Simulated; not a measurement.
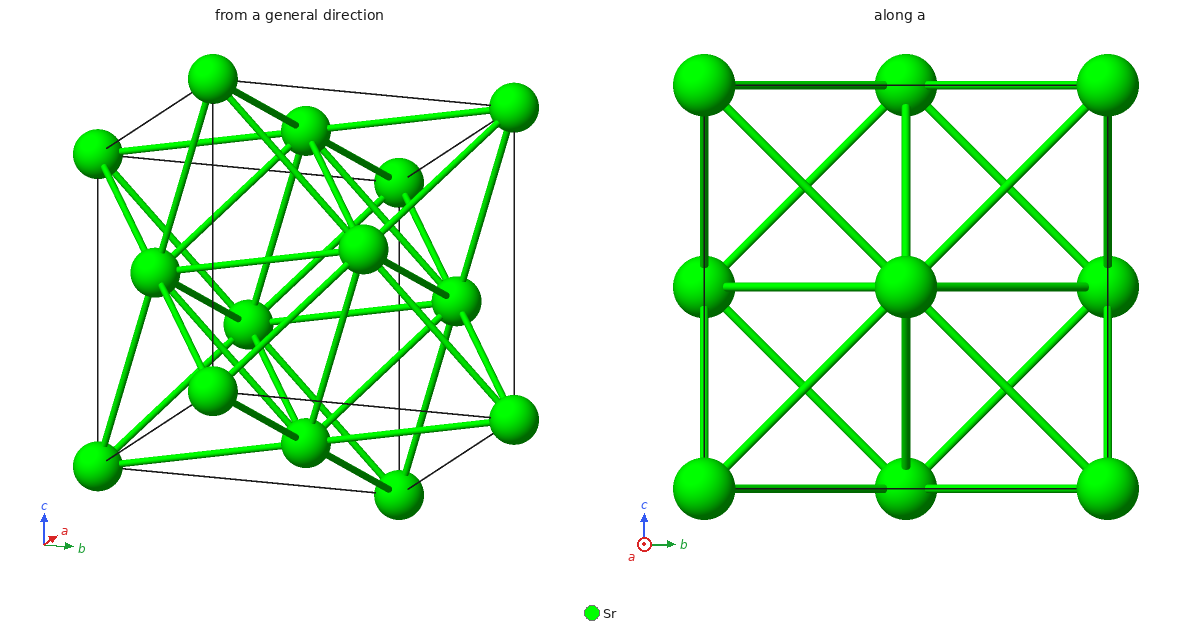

Crystal structure, ball-and-stick style, seen from a general direction and along the a axis. The conventional unit cell is outlined; an atom on or near a face, edge or corner is repeated at each equivalent position.

Count the atoms in the cell.

Answer. 4 (strontium), counting shared atoms by their share.

Give the space group.

Answer. Fm-3m (No. 225), with Sr on 4a.

Which textbook structure type do you recognise?

Answer. Face-centred cubic (Cu type).

Is the bonded network molecular, chain-like, layered or three-dimensional?

Answer. The bonds build a three-dimensional framework.

The initial geometry was a structure as deposited in the Crystallography Open Database. Earlier steps of the study may have refined or changed the cell and positions. The program was used for an electronic-structure calculation on it.

Time and hardware: the run behind this needed 4.4 s (wall time) on 4 threads (processor not recorded). The program was a development build.
